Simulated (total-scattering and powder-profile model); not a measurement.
# Pair distribution function of SrMoO₃

SrMoO₃, cubic, space group Pm3̄m (No. 221), a = 4.081 Å (computed by DFT). G(r) = 4πr(ρ(r) − ρ₀) was simulated for X-rays from the atoms' positions and thermal motion, cut at Q = 27 Å⁻¹ as a measurement would be.

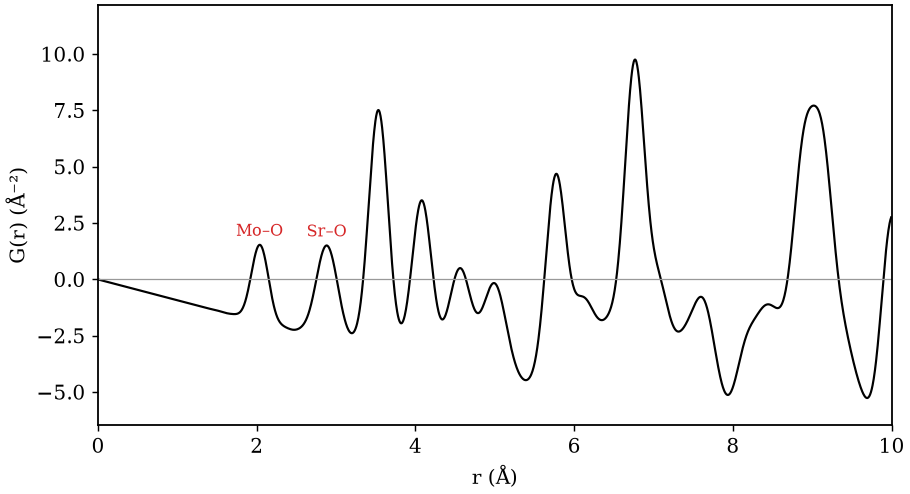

The first peak, at 2.04 Å, comes from Mo–O pairs: in the structure Mo has six O neighbours at 2.04 Å. Next come O–O pairs at 2.89 Å and Sr–O pairs at 2.89 Å. With X-rays a pair counts by the product of its electrons: Mo–Mo weighs 28 times as much as O–O. Below the first distance there are no pairs, so G(r) falls along −4πρ₀r, here with ρ₀ = 0.074 atoms/Å³.
